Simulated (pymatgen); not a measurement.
# BaCd₂P₂ seen with X-rays and with neutrons

BaCd₂P₂ in the trigonal space group P3̄m1, a = 4.437 Å and c = 7.615 Å (computed by DFT). The two patterns below are simulations from the same structure, for Co Kα radiation (1.7903 Å) and neutrons of 1 Å (without magnetic scattering). The axis d doesn’t depend on the wavelength, so lines of the same planes stand at the same place.

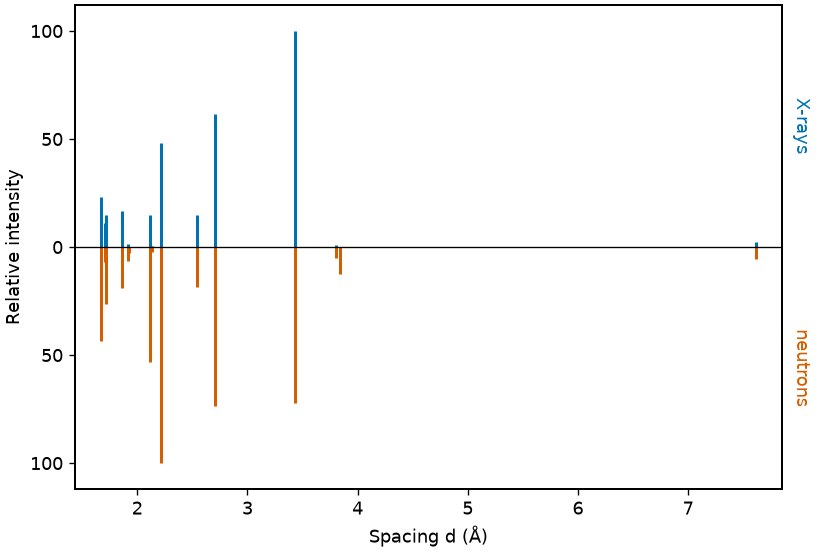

In the range that both cover, (101) (d = 3.431 Å) is the strongest line with X-rays and (110) (d = 2.219 Å) with neutrons. (110) goes from 48 % with X-rays to 100 % with neutrons. (101) goes from 100 % with X-rays to 72 % with neutrons. X-rays scatter from electrons, so Ba with 56 of them outweighs P with 15, and the atoms' scattering falls off towards small d. Neutrons scatter from nuclei, without such a fall-off, and with scattering lengths that have nothing to do with the number of electrons: 5.1 fm for Ba, 4.9 fm for Cd and 5.1 fm for P. The X-ray pattern was computed with the atoms at rest, the neutron pattern with B factors of 1.2 to 1.8 Å². Both patterns are scaled to their strongest line in the range shown; lines under about 1 % are missing. The structure is taken as given: this run doesn't tell whether it is the form that the compound takes at room conditions.

Measured cost of the runs behind these results (pymatgen, BaCd2P2), all on 1 thread of Arm Neoverse N1, shared host:

| run | wall time |
| --- | --- |
| X-ray powder pattern | 1.9 s |
| neutron powder pattern | 1.9 s |
